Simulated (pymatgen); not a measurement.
# Replacing Fe by Al in K₃NaFeCl₆: what the powder lines tell

K₃NaFeCl₆ in the trigonal space group R3̄c, with a = 12.024 Å and c = 13.852 Å. Kinematic patterns for neutrons of 1.5402 Å, with 50 % of the Fe atoms replaced at random by Al. Each pattern is scaled to its strongest line.

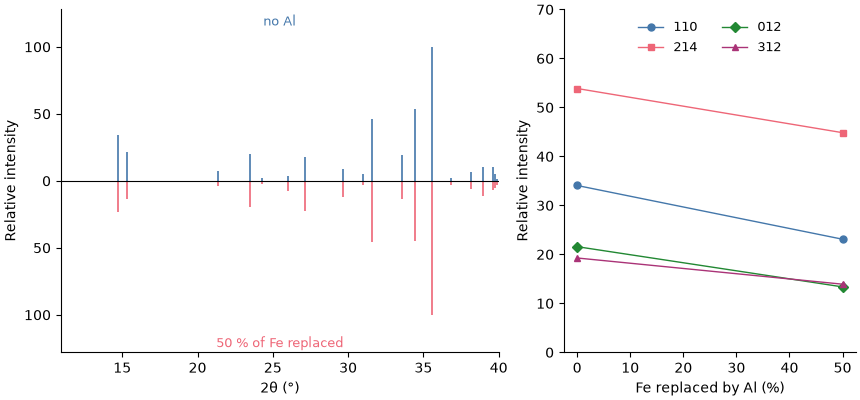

(110) at 14.72° changes most, from 34 % of the strongest line to 23 %. For neutrons Fe has a scattering length of 9.4 fm and Al one of 3.4 fm, so the site's average goes to 6.4 fm. The cell was kept fixed, so the lines stay where they are; in a real solid solution the lattice constants would change too and shift them.

Unless a measurement is named, the values are calculated.

What the underlying runs cost (pymatgen, neutron powder pattern, K3NaFeCl6): 2 runs, 1.2 s each, on 1 thread of Arm Neoverse V2, shared host.
